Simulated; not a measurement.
## Single-point calculation of Ni₃Se₄ (part 1 of 2)

Ni₃Se₄ (P1, 7 atoms in the cell), computed with DFT LDA, scalar-relativistic, plane waves, PAW, spin-polarised.

The structure derives from an entry of the Crystallography Open Database. Figures and captions count atoms from 1; the log counts them from 0 in places.

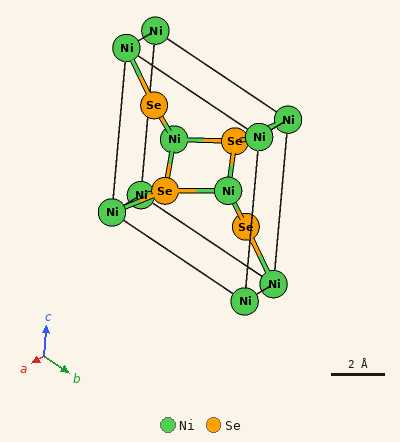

The structure as given in the input (ball-and-stick view of the cell of the calculation, seen slightly off an axis). An atom can appear more than once, as a periodic image.

**The input**
```yaml
crystal:
  lattice:
    - [0.0, 3.633, 0.0]
    - [-3.1519490422, 0.0, 5.3277952984]
    - [6.070891018, -1.8165, 0.0]
  atoms:
    - { symbol: Ni, position: [0.0, 0.0, 0.0] }
    - { symbol: Ni, position: [0.7193421715, 0.7584281613, 0.5125661557] }
    - { symbol: Ni, position: [0.25, 0.25, 0.5] }
    - { symbol: Se, position: [0.87533, 0.20866, 0.75066] }
    - { symbol: Se, position: [0.12467, 0.79134, 0.24934] }
    - { symbol: Se, position: [0.37533, 0.70866, 0.75066] }
    - { symbol: Se, position: [0.62467, 0.29134, 0.24934] }
magnetization:
  spin_polarized: true
basis:
  ecutwfc: 420
  fft_grid_basis: typed
kpoints:
  mp_grid: { grid: [8, 6, 8] }
hamiltonian:
  xc: lda
  pseudopotentials: { kind: paw }
scf:
  occupations: { method: gaussian, width: 0.05 }
output:
  forces: true
  stress: true
  eigenvalues: true
  bader: true
  write_density: true
  volumetric_format: npy
  populations: true
```

Run on 2 threads of Arm Neoverse N1, 98 GiB of memory available, shared host.

Launch command:
```bash
dft run input.yaml --threads 2 --pin off --max-ram 4096MiB --backend cpu --events-out ev --progress --plain --runs-dir out
```

**What the program printed**
```
Engine: dft, aarch64-unknown-linux-gnu
Pseudopotentials: kind: paw
Pseudopotential: Ni, paw, valence charge 18, recommended cutoff 420 eV (normal), Ni.paw
Pseudopotential: Se, paw, valence charge 16, recommended cutoff 420 eV (normal), Se.paw
Functional definition: SPW92
  exchange = slater_x
  correlation = pw_c
Crystal: 7 atoms, lattice volume = 117.507 Å³
Basis set: ecut = 420 eV, 2301 PW (Γ)
Bands: 71, of which v1, the nominal top of the filled ones, is band 59 counted from 1 (58 counted from 0)
Symmetry: 1 space group operations
Space group: P1 (ITA 1), of the structure as read, at distance tolerance 4.9e-5 Å
k-points: 196 of 384 (time reversal used)
Non-local potential: Ni, projectors of the file, l = 0: 3, l = 1: 2, l = 2: 3, l = 3: 1
Non-local potential: Se, projectors of the file, l = 0: 2, l = 1: 2, l = 2: 3, l = 3: 1
PAW form: soft (Blöchl's): semilocal exchange-correlation on the pseudo side does not see the compensation charge
PAW frozen core: Ni, regenerated for the run's functional, and the local potential with it (the file was generated under x = pbe(κ = 0.804, μ = 0.2195149727645171), c = pbe(β = 0.06672455060314922))
PAW frozen core: Se, regenerated for the run's functional, and the local potential with it (the file was generated under x = pbe(κ = 0.804, μ = 0.2195149727645171), c = pbe(β = 0.06672455060314922))
PAW one-centre angular grid: Ni, 590 points (default); XC on 64 Gauss nodes
PAW one-centre angular grid: Se, 590 points (default); XC on 64 Gauss nodes
Initial density: superposition of atomic densities (chi_scale 0.1, normalization cell, long waves kept (reshape's long-wave potential 0.05 eV rms))
Initial wavefunctions: pseudopotential atomic-orbital guess
Functional: x = slater, c = lda
SCF iter   1: F=—  HF=-38875.975353 eV  |F-HF|=—  |Δ(HF+E_count)|=         —  Δρ=1.61e-1 (↑1.61e-1 ↓1.61e-1)  dr2=1.18e2  dr2_m=0.00e0  M=0.000 μB ∫|m|=0.000 μB  β_m=0.30  ethr=3.10e-3  ⟨swp⟩=5.9  Hψ=46734  notcnv=0  defer=12
preconditioner: auto → Kerker (q_TF=auto, 2.730 Å⁻¹)  [metal: Δε(μ)=0.013 eV  Ē_g=11.107 eV  σ=0.050 eV  W_gap=0.14  n_scr=38 (ndim 8)  ℏωp=25.2 eV  f_vac=0.014  D(μ)=2.47/eV (n_scr^D=10)]
spin=Collinear: Kerker preconditioning applied to the charge; magnetization (m = ρ↑ − ρ↓) channel mixes plain (no charge-response kernel on spin).
SCF iter   2: F=—  HF=-38859.038632 eV  |F-HF|=—  |Δ(HF+E_count)|=    1.69e1  Δρ=3.27e-2 (↑3.27e-2 ↓3.27e-2)  dr2=9.24e0  dr2_m=0.00e0  M=0.000 μB ∫|m|=0.000 μB  β_m=0.31  ethr=3.10e-3  ⟨swp⟩=4.0  Hψ=33911  notcnv=0  defer=1280
SCF iter   3: F=—  HF=-38856.899622 eV  |F-HF|=—  |Δ(HF+E_count)|=    2.14e0  Δρ=2.46e-2 (↑2.46e-2 ↓2.46e-2)  dr2=6.76e0  dr2_m=0.00e0  M=0.000 μB ∫|m|=0.000 μB  β_m=0.47  ethr=3.10e-3  ⟨swp⟩=3.0  Hψ=21082  notcnv=0  defer=1265
SCF iter   4: F=—  HF=-38855.907445 eV  |F-HF|=—  |Δ(HF+E_count)|=   9.92e-1  Δρ=6.36e-2 (↑6.36e-2 ↓6.36e-2)  dr2=1.44e1  dr2_m=0.00e0  M=0.000 μB ∫|m|=0.000 μB  β_m=0.34  ethr=3.10e-3  ⟨swp⟩=3.0  Hψ=29905  notcnv=0  defer=1246  recentre
SCF iter   5: F=—  HF=-38855.214514 eV  |F-HF|=—  |Δ(HF+E_count)|=   6.93e-1  Δρ=2.24e-2 (↑2.24e-2 ↓2.24e-2)  dr2=1.67e0  dr2_m=0.00e0  M=0.000 μB ∫|m|=0.000 μB  β_m=0.60  ethr=3.10e-3  ⟨swp⟩=3.0  Hψ=19648  notcnv=0  defer=1344
SCF iter   6: F=—  HF=-38855.891111 eV  |F-HF|=—  |Δ(HF+E_count)|=   6.77e-1  Δρ=4.03e-2 (↑4.03e-2 ↓4.03e-2)  dr2=7.44e0  dr2_m=0.00e0  M=0.000 μB ∫|m|=0.000 μB  β_m=0.53  ethr=1.42e-3  ⟨swp⟩=3.0  Hψ=19472  notcnv=0  defer=1340  recentre
SCF iter   7: F=—  HF=-38855.196577 eV  |F-HF|=—  |Δ(HF+E_count)|=   6.95e-1  Δρ=1.59e-2 (↑1.59e-2 ↓1.59e-2)  dr2=1.00e0  dr2_m=0.00e0  M=0.000 μB ∫|m|=0.000 μB  β_m=0.33  ethr=1.42e-3  ⟨swp⟩=3.0  Hψ=20382  notcnv=0  defer=1251
SCF iter   8: F=—  HF=-38849.209497 eV  |F-HF|=—  |Δ(HF+E_count)|=    5.99e0  Δρ=1.50e-1 (↑1.01e-1 ↓1.50e-1)  dr2=4.16e0  dr2_m=1.67e1  M=7.956 μB ∫|m|=8.079 μB  ethr=8.51e-4  ⟨swp⟩=2.0  Hψ=13979  notcnv=0  defer=1247
Mixer restart at iter 8: flushing history
SCF iter   9: F=—  HF=-38853.864376 eV  |F-HF|=—  |Δ(HF+E_count)|=         —  Δρ=7.30e-2 (↑7.30e-2 ↓4.75e-2)  dr2=1.12e0  dr2_m=3.79e0  M=2.996 μB ∫|m|=3.097 μB  β_m=0.33  ethr=8.51e-4  ⟨swp⟩=3.9  Hψ=50387  notcnv=0  defer=2167
SCF iter  10: F=—  HF=-38854.291904 eV  |F-HF|=—  |Δ(HF+E_count)|=   4.28e-1  Δρ=7.50e-2 (↑4.99e-2 ↓7.50e-2)  dr2=1.01e0  dr2_m=4.06e0  M=1.975 μB ∫|m|=2.086 μB  β_m=0.66  ethr=8.51e-4  ⟨swp⟩=3.2  Hψ=41793  notcnv=0  defer=2409
SCF iter  11: F=—  HF=-38855.062358 eV  |F-HF|=—  |Δ(HF+E_count)|=   7.70e-1  Δρ=5.47e-2 (↑5.47e-2 ↓4.94e-2)  dr2=6.49e0  dr2_m=1.14e0  M=1.570 μB ∫|m|=1.655 μB  β_m=0.69  ethr=8.51e-4  ⟨swp⟩=3.0  Hψ=52235  notcnv=0  defer=2414
SCF iter  12: F=—  HF=-38860.974968 eV  |F-HF|=—  |Δ(HF+E_count)|=    5.91e0  Δρ=1.60e-1 (↑1.60e-1 ↓1.49e-1)  dr2=8.95e1  dr2_m=2.94e-1  M=0.032 μB ∫|m|=0.240 μB  β_m=0.20  ethr=8.51e-4  ⟨swp⟩=5.0  Hψ=65769  notcnv=0  defer=2403  recentre
SCF iter  13: F=—  HF=-38855.062150 eV  |F-HF|=—  |Δ(HF+E_count)|=    5.91e0  Δρ=2.22e-2 (↑1.59e-2 ↓2.22e-2)  dr2=1.34e-1  dr2_m=3.77e-1  M=0.532 μB ∫|m|=0.614 μB  β_m=0.41  ethr=8.51e-4  ⟨swp⟩=4.6  Hψ=63094  notcnv=0  defer=2873
SCF iter  14: F=—  HF=-38855.129129 eV  |F-HF|=—  |Δ(HF+E_count)|=   6.70e-2  Δρ=1.15e-2 (↑1.01e-2 ↓1.15e-2)  dr2=2.67e-1  dr2_m=5.51e-2  M=0.181 μB ∫|m|=0.242 μB  β_m=0.34  ethr=1.13e-4  ⟨swp⟩=2.3  Hψ=39980  notcnv=0  defer=2482
SCF iter  15: F=—  HF=-38855.121048 eV  |F-HF|=—  |Δ(HF+E_count)|=   8.08e-3  Δρ=6.75e-3 (↑6.75e-3 ↓5.82e-3)  dr2=3.86e-2  dr2_m=3.17e-2  M=0.138 μB ∫|m|=0.188 μB  β_m=0.40  ethr=1.13e-4  ⟨swp⟩=2.0  Hψ=32119  notcnv=0  defer=2482
SCF iter  16: F=—  HF=-38855.124756 eV  |F-HF|=—  |Δ(HF+E_count)|=   3.71e-3  Δρ=2.13e-3 (↑1.64e-3 ↓2.13e-3)  dr2=6.85e-3  dr2_m=1.36e-3  M=-0.038 μB ∫|m|=0.043 μB  β_m=0.68  ethr=3.27e-5  ⟨swp⟩=2.0  Hψ=33427  notcnv=0  defer=2482
Mixer restart at iter 16: flushing history
SCF iter  17: F=—  HF=-38855.126070 eV  |F-HF|=—  |Δ(HF+E_count)|=         —  Δρ=1.13e-3 (↑1.13e-3 ↓1.13e-3)  dr2=4.93e-3  dr2_m=0.00e0  M=0.000 μB ∫|m|=0.000 μB  β_m=0.68  ethr=5.80e-6  ⟨swp⟩=3.8  Hψ=26506  notcnv=0  defer=1044
SCF iter  18: F=—  HF=-38855.131213 eV  |F-HF|=—  |Δ(HF+E_count)|=   5.14e-3  Δρ=5.14e-3 (↑5.14e-3 ↓5.14e-3)  dr2=1.03e-1  dr2_m=0.00e0  M=0.000 μB ∫|m|=0.000 μB  β_m=0.30  ethr=4.18e-6  ⟨swp⟩=2.0  Hψ=28710  notcnv=0  defer=1218  recentre
SCF iter  19: F=—  HF=-38855.125805 eV  |F-HF|=—  |Δ(HF+E_count)|=   5.41e-3  Δρ=4.82e-4 (↑4.82e-4 ↓4.82e-4)  dr2=1.09e-3  dr2_m=0.00e0  M=0.000 μB ∫|m|=0.000 μB  β_m=0.36  ethr=4.18e-6  ⟨swp⟩=2.0  Hψ=24910  notcnv=0  defer=1218
SCF iter  20: F=—  HF=-38855.125738 eV  |F-HF|=—  |Δ(HF+E_count)|=   6.65e-5  Δρ=2.07e-4 (↑2.07e-4 ↓2.07e-4)  dr2=2.93e-4  dr2_m=0.00e0  M=0.000 μB ∫|m|=0.000 μB  β_m=0.32  ethr=9.25e-7  ⟨swp⟩=1.0  Hψ=12666  notcnv=0  defer=1218
SCF iter  21: F=—  HF=-38855.125696 eV  |F-HF|=—  |Δ(HF+E_count)|=   4.25e-5  Δρ=8.15e-5 (↑8.15e-5 ↓8.15e-5)  dr2=9.83e-5  dr2_m=0.00e0  M=0.000 μB ∫|m|=0.000 μB  β_m=0.48  ethr=2.48e-7  ⟨swp⟩=1.5  Hψ=13196  notcnv=0  defer=1218
SCF iter  22: F=—  HF=-38855.125692 eV  |F-HF|=—  |Δ(HF+E_count)|=   3.15e-6  Δρ=2.50e-4 (↑2.50e-4 ↓2.50e-4)  dr2=2.56e-4  dr2_m=0.00e0  M=0.000 μB ∫|m|=0.000 μB  β_m=0.33  ethr=8.33e-8  ⟨swp⟩=2.0  Hψ=17110  notcnv=0  defer=1218  recentre
SCF iter  23: F=—  HF=-38855.125680 eV  |F-HF|=—  |Δ(HF+E_count)|=   1.28e-5  Δρ=6.00e-5 (↑6.00e-5 ↓6.00e-5)  dr2=1.67e-5  dr2_m=0.00e0  M=0.000 μB ∫|m|=0.000 μB  β_m=0.34  ethr=8.33e-8  ⟨swp⟩=2.0  Hψ=14872  notcnv=0  defer=1218
SCF iter  24: F=—  HF=-38855.125678 eV  |F-HF|=—  |Δ(HF+E_count)|=   1.60e-6  Δρ=3.64e-5 (↑3.64e-5 ↓3.64e-5)  dr2=5.90e-6  dr2_m=0.00e0  M=0.000 μB ∫|m|=0.000 μB  β_m=0.57  ethr=1.42e-8  ⟨swp⟩=1.6  Hψ=13621  notcnv=0  defer=1218
SCF iter  25: F=—  HF=-38855.125678 eV  |F-HF|=—  |Δ(HF+E_count)|=   1.94e-7  Δρ=1.80e-5 (↑1.80e-5 ↓1.80e-5)  dr2=1.50e-6  dr2_m=0.00e0  M=0.000 μB ∫|m|=0.000 μB  β_m=0.67  ethr=5.00e-9  ⟨swp⟩=1.0  Hψ=12664  notcnv=0  defer=1218
SCF iter  26: F=—  HF=-38855.125678 eV  |F-HF|=—  |Δ(HF+E_count)|=   4.65e-8  Δρ=5.42e-6 (↑5.42e-6 ↓5.42e-6)  dr2=1.21e-7  dr2_m=0.00e0  M=0.000 μB ∫|m|=0.000 μB  β_m=0.83  ethr=1.27e-9  ⟨swp⟩=1.3  Hψ=12800  notcnv=0  defer=1218
iter 27 met the thresholds in force, and the SCF goes on: an eigenvalue changes by 1.11 meV, over its tolerance of 0.50 meV (output.eigenvalues, Limitations)
SCF iter  27: F=-38855.125678 eV  HF=-38855.125678 eV  |F-HF|=3.65e-8  |Δ(HF+E_count)|=  3.93e-10  Δρ=3.04e-6 (↑3.04e-6 ↓3.04e-6)  dr2=3.85e-8  dr2_m=0.00e0  M=0.000 μB ∫|m|=0.000 μB  β_m=0.77  ethr=8.47e-11  ⟨swp⟩=7.7  Hψ=52845  notcnv=0
iter 28 met the thresholds in force, and the SCF goes on: an eigenvalue changes by 0.70 meV, over its tolerance of 0.50 meV (output.eigenvalues, Limitations)
SCF iter  28: F=-38855.125678 eV  HF=-38855.125678 eV  |F-HF|=2.35e-8  |Δ(HF+E_count)|=   1.29e-9  Δρ=2.66e-6 (↑2.66e-6 ↓2.66e-6)  dr2=2.40e-8  dr2_m=0.00e0  M=0.000 μB ∫|m|=0.000 μB  β_m=1.00  ethr=3.27e-11  ⟨swp⟩=2.0  Hψ=39464  notcnv=0
Mixer restart at iter 28: flushing history
SCF iter  29: F=-38855.125676 eV  HF=-38855.125678 eV  |F-HF|=2.22e-6  |Δ(HF+E_count)|=   1.97e-7  Δρ=2.38e-5 (↑2.38e-5 ↓2.38e-5)  dr2=2.25e-6  dr2_m=0.00e0  M=0.000 μB ∫|m|=0.000 μB  β_m=1.00  ethr=2.04e-11  ⟨swp⟩=2.6  Hψ=24833  notcnv=0  κ⁻¹=1.0e0(r=1)
SCF iter  30: F=-38855.125678 eV  HF=-38855.125678 eV  |F-HF|=3.86e-7  |Δ(HF+E_count)|=   1.80e-7  Δρ=9.41e-6 (↑9.41e-6 ↓9.41e-6)  dr2=3.97e-7  dr2_m=0.00e0  M=0.000 μB ∫|m|=0.000 μB  β_m=1.00  ethr=2.04e-11  ⟨swp⟩=2.4  Hψ=24489  notcnv=0  κ⁻¹=3.6e-2(r=2)
SCF iter  31: F=-38855.125678 eV  HF=-38855.125678 eV  |F-HF|=1.51e-9  |Δ(HF+E_count)|=   1.98e-8  Δρ=5.58e-7 (↑5.58e-7 ↓5.58e-7)  dr2=1.76e-9  dr2_m=0.00e0  M=0.000 μB ∫|m|=0.000 μB  ethr=2.04e-11  ⟨swp⟩=2.0  Hψ=37193  notcnv=0
SCF 1 converged in 31 iterations: F = -38855.125678 eV  dr2 = 1.76e-9
  greatest PAW one-centre occupation: 1.002 electrons in one spin orbital (limit 2), on the Ni atom at site 0 (counted from 0), in its partial waves of l = 1
```

Time and hardware: the run behind this (7 atoms in its input) took 12 min (wall time) on 2 threads of Arm Neoverse N1. The machine was shared, so the time is rough. The program was a development build.
